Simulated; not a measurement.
Geometry relaxation, with input and output: SiH$_{4}$O

System: SiH$_{4}$O.
Method: RKS PBE0-D4/def2-TZVP.

Figures and captions count atoms from 1; the log counts them from 0 in places.

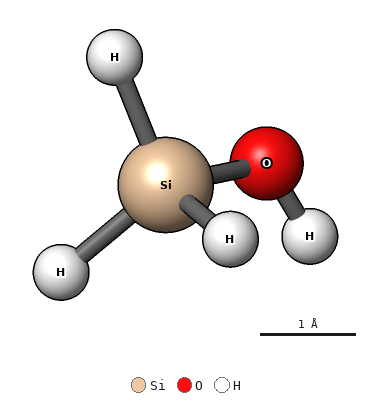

The input geometry (ball-and-stick view, seen at a tilt). Bond lengths as drawn: H–O 0.96 Å, H–Si 1.48 to 1.49 Å and O–Si 1.66 Å.

Input file:
```yaml
crystal:
  periodic: [false, false, false]
  atoms:
    - {symbol: Si, position_ang: [0.080915, 0.573858, 1.417643]}
    - {symbol: O, position_ang: [0.012043, -0.792822, 0.486604]}
    - {symbol: H, position_ang: [1.466020, 0.833713, 1.893280]}
    - {symbol: H, position_ang: [-0.376475, 1.672940, 0.539496]}
    - {symbol: H, position_ang: [-0.807656, 0.456389, 2.605070]}
    - {symbol: H, position_ang: [0.269245, -1.624673, 0.886382]}
basis:
  gaussian: {orbitals: def2-TZVP}
hamiltonian: {xc: pbe0, dispersion: d4}
relax: {f_tol: 0.005, max_steps: 200}
```

Machine: 4 threads of Arm Neoverse N1, 23 GiB of memory available, shared host.

Command:
```bash
dft run in.yaml --threads 4 --pin off --events-out ev --progress --plain --max-ram 9574MiB
```

Output:
```
Functional definition: PBE0
  name "PBE0"
  cite "Adamo & Barone, J. Chem. Phys. 110, 6158 (1999) doi:10.1063/1.478522"
  cite "Perdew, Burke & Ernzerhof, Phys. Rev. Lett. 77, 3865 (1996) doi:10.1103/PhysRevLett.77.3865"
  parent pbe
  parameter a = 0.25
  parameter kappa = 0.804
  parameter beta = 0.06672455060314922
  exchange = (1 - a)*pbe_x(kappa = kappa, mu = beta*pi^2/3) + a*exact_x
  correlation = pbe_c(beta = beta)
595 factors; their error is unknown
mean field evaluation 1: about -9982.2013 eV, gradient 5.0e1 eV
mean field evaluation 2: about -9974.3487 eV, gradient 8.2e1 eV
mean field evaluation 4: about -9986.1910 eV, gradient 1.1e0 eV
mean field evaluation 8: about -9986.2317 eV, gradient 1.8e-1 eV
mean field -9986.23176227 eV, -366.9872483525 hartree, gradient 4.2e-5 eV, S^2 0.000000; 0 other end points of the search recorded, 0 dependent functions left out
the calculation of the forces begins
reference -9986.23178770 eV, -366.9872492870 hartree; 13, 13 occupied and 79, 79 virtual orbitals, 595 factors
relax step   1: F+E_penalty+E_count = -9986.28472833 eV  Δ(F+E_penalty+E_count) = +0.000e0 eV  max|allowed force component| = 2.873e-1 eV/Å  Δτ_max = 0.0000 Å  (23 SCF iters, accepted)
these checks for a lower state are left out or cut short: starts, cluster_reference, orbital_swaps, neighbouring_geometries, increment
595 factors; their error is unknown
mean field evaluation 16: about -9986.1947 eV, gradient 3.5e-1 eV
mean field -9986.23297083 eV, -366.9872927662 hartree, gradient 8.4e-6 eV, S^2 0.000000; 0 other end points of the search recorded, 0 dependent functions left out
the calculation of the forces begins
reference -9986.23299624 eV, -366.9872936999 hartree; 13, 13 occupied and 79, 79 virtual orbitals, 595 factors
relax step   2: F+E_penalty+E_count = -9986.28594689 eV  Δ(F+E_penalty+E_count) = -1.219e-3 eV  max|allowed force component| = 1.283e-1 eV/Å  Δτ_max = 0.0065 Å  (28 SCF iters, accepted)
these checks for a lower state are left out or cut short: starts, cluster_reference, orbital_swaps, neighbouring_geometries, increment
595 factors; their error is unknown
mean field -9986.23303918 eV, -366.9872952781 hartree, gradient 8.3e-6 eV, S^2 0.000000; 0 other end points of the search recorded, 0 dependent functions left out
the calculation of the forces begins
reference -9986.23306454 eV, -366.9872962100 hartree; 13, 13 occupied and 79, 79 virtual orbitals, 595 factors
relax step   3: F+E_penalty+E_count = -9986.28605247 eV  Δ(F+E_penalty+E_count) = -1.056e-4 eV  max|allowed force component| = 1.521e-1 eV/Å  Δτ_max = 0.0053 Å  (28 SCF iters, accepted)
these checks for a lower state are left out or cut short: starts, cluster_reference, orbital_swaps, neighbouring_geometries, increment
595 factors; their error is unknown
mean field evaluation 32: about -9986.2333 eV, gradient 1.8e-1 eV
mean field -9986.23328167 eV, -366.9873041893 hartree, gradient 8.3e-6 eV, S^2 0.000000; 0 other end points of the search recorded, 0 dependent functions left out
the calculation of the forces begins
reference -9986.23330704 eV, -366.9873051217 hartree; 13, 13 occupied and 79, 79 virtual orbitals, 595 factors
relax step   4: F+E_penalty+E_count = -9986.28628025 eV  Δ(F+E_penalty+E_count) = -2.278e-4 eV  max|allowed force component| = 6.586e-3 eV/Å  Δτ_max = 0.0033 Å  (29 SCF iters, accepted)
these checks for a lower state are left out or cut short: starts, cluster_reference, orbital_swaps, neighbouring_geometries, increment
595 factors; their error is unknown
mean field -9986.23328704 eV, -366.9873043866 hartree, gradient 8.9e-6 eV, S^2 0.000000; 0 other end points of the search recorded, 0 dependent functions left out
the calculation of the forces begins
reference -9986.23331241 eV, -366.9873053189 hartree; 13, 13 occupied and 79, 79 virtual orbitals, 595 factors
relax step   5: F+E_penalty+E_count = -9986.28628589 eV  Δ(F+E_penalty+E_count) = -5.636e-6 eV  max|allowed force component| = 4.101e-3 eV/Å  Δτ_max = 0.0024 Å  (20 SCF iters, accepted)
```

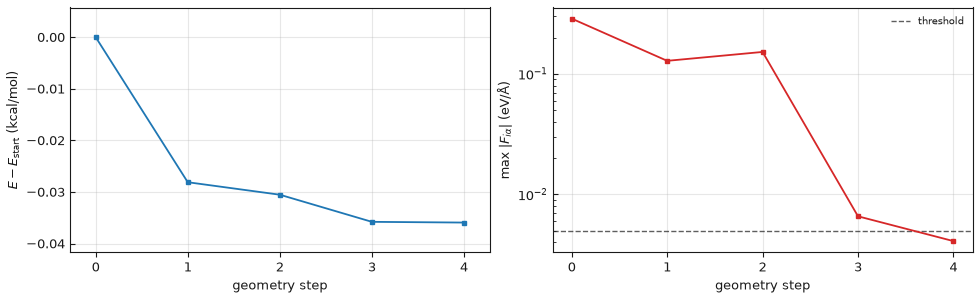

Progress of the relaxation, step by step (the first geometry is step 0 here and step 1 in the log). Si1 moves most after the best rigid fit: 0.009 Å. Largest moves by element: Si 0.009 Å, H 0.006 Å, O 0.002 Å. Among the contacts that change: Si1–O2 1.655 → 1.648 Å. After 4 geometry steps the energy has fallen by 0.04 kcal/mol. The largest force component goes from 0.29 to 0.0041 eV/Å. (Atoms are counted from 1 in the order of the input.)

```
595 factors; their error is unknown
mean field -9986.23328704 eV, -366.9873043866 hartree, gradient 1.3e-5 eV, S^2 0.000000; 1 other end points of the search recorded, 0 dependent functions left out
the calculation of the forces begins
reference -9986.23331241 eV, -366.9873053189 hartree; 13, 13 occupied and 79, 79 virtual orbitals, 595 factors
Total energy: -9986.28631126 eV, -366.9892529908 hartree
Atom 0 at     0.079421     0.565725     1.413337 Å, force    -0.000917     0.000709    -0.002134 eV/Å
Atom 1 at     0.011061    -0.794008     0.484892 Å, force     0.001685    -0.002780     0.004101 eV/Å
Atom 2 at     1.462854     0.834212     1.893788 Å, force     0.001229     0.000346    -0.000018 eV/Å
Atom 3 at    -0.375182     1.674395     0.543847 Å, force     0.000264    -0.000079     0.000452 eV/Å
Atom 4 at    -0.806246     0.462079     2.605669 Å, force    -0.001071     0.000008     0.000817 eV/Å
Atom 5 at     0.272183    -1.622998     0.886941 Å, force    -0.001189     0.001796    -0.003219 eV/Å
Dipole moment:     0.091655    -0.175430     0.201419 e Å
```

Trajectory as extended XYZ (Å, eV, eV/Å), 5 frames, from step=1 to step=5:
```
6
Properties=species:S:1:pos:R:3:forces:R:3 step=1 energy=-9986.28473
Si    0.0809    0.5739    1.4176   -0.0204  -0.2873  -0.1538
O     0.0120   -0.7928    0.4866    0.0137   0.1374   0.0888
H     1.4660    0.8337    1.8933    0.0102   0.0336   0.0195
H    -0.3765    1.6729    0.5395    0.0012   0.0331   0.0139
H    -0.8077    0.4564    2.6051    0.0000   0.0389   0.0251
H     0.2692   -1.6247    0.8864   -0.0048   0.0444   0.0066
6
Properties=species:S:1:pos:R:3:forces:R:3 step=2 energy=-9986.28595
Si    0.0801    0.5678    1.4153   -0.0071  -0.1283  -0.0843
O     0.0125   -0.7954    0.4841    0.0029   0.1072   0.0643
H     1.4633    0.8373    1.8943    0.0069   0.0013   0.0053
H    -0.3750    1.6737    0.5435   -0.0029   0.0078  -0.0006
H    -0.8063    0.4621    2.6063   -0.0018   0.0024   0.0058
H     0.2696   -1.6262    0.8849    0.0019   0.0096   0.0095
6
Properties=species:S:1:pos:R:3:forces:R:3 step=3 energy=-9986.28605
Si    0.0797    0.5657    1.4141    0.0037   0.0615   0.0445
O     0.0113   -0.7911    0.4870    0.0180  -0.1521  -0.0219
H     1.4637    0.8345    1.8938   -0.0047   0.0030   0.0027
H    -0.3753    1.6722    0.5424   -0.0003   0.0105   0.0045
H    -0.8069    0.4620    2.6061    0.0043   0.0047   0.0000
H     0.2716   -1.6239    0.8850   -0.0210   0.0723  -0.0298
6
Properties=species:S:1:pos:R:3:forces:R:3 step=4 energy=-9986.28628
Si    0.0797    0.5659    1.4135    0.0007  -0.0033   0.0026
O     0.0119   -0.7939    0.4855   -0.0006  -0.0031  -0.0029
H     1.4628    0.8354    1.8945    0.0006   0.0001  -0.0017
H    -0.3754    1.6740    0.5435    0.0006   0.0001   0.0004
H    -0.8059    0.4625    2.6060   -0.0014  -0.0003  -0.0007
H     0.2710   -1.6245    0.8854    0.0000   0.0066   0.0023
6
Properties=species:S:1:pos:R:3:forces:R:3 step=5 energy=-9986.28629
Si    0.0794    0.5657    1.4133   -0.0009   0.0007  -0.0021
O     0.0111   -0.7940    0.4849    0.0017  -0.0028   0.0041
H     1.4629    0.8342    1.8938    0.0012   0.0003   0.0000
H    -0.3752    1.6744    0.5438    0.0003  -0.0001   0.0005
H    -0.8062    0.4621    2.6057   -0.0011   0.0000   0.0008
H     0.2722   -1.6230    0.8869   -0.0012   0.0018  -0.0032
```

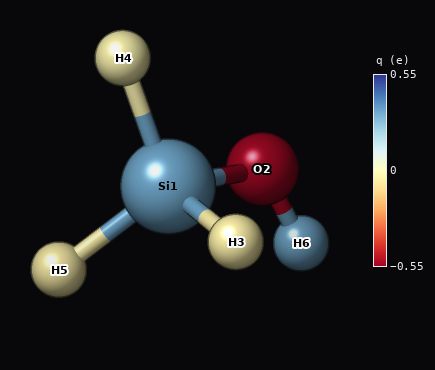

Mulliken charges, as the colour of each atom (ball-and-stick view, seen at a tilt; atoms are numbered from 1 in the order of the input; Mulliken charges depend strongly on the basis). By element: Si +0.33, O −0.53 and H −0.05 to +0.32 e.

Key numbers:

- outcome: converged
- total energy: −9986.2863 eV
- mean-field energy: −9986.2333 eV
- dispersion energy: −0.0530 eV
- SCF solution under orbital rotations: stable
- largest force (length of the vector) at the end: 0.005 eV/Å
- dipole moment: 1.36 D
- wall time: 4.6 s (CPU time 16 s)
- peak memory: 0.47 GiB
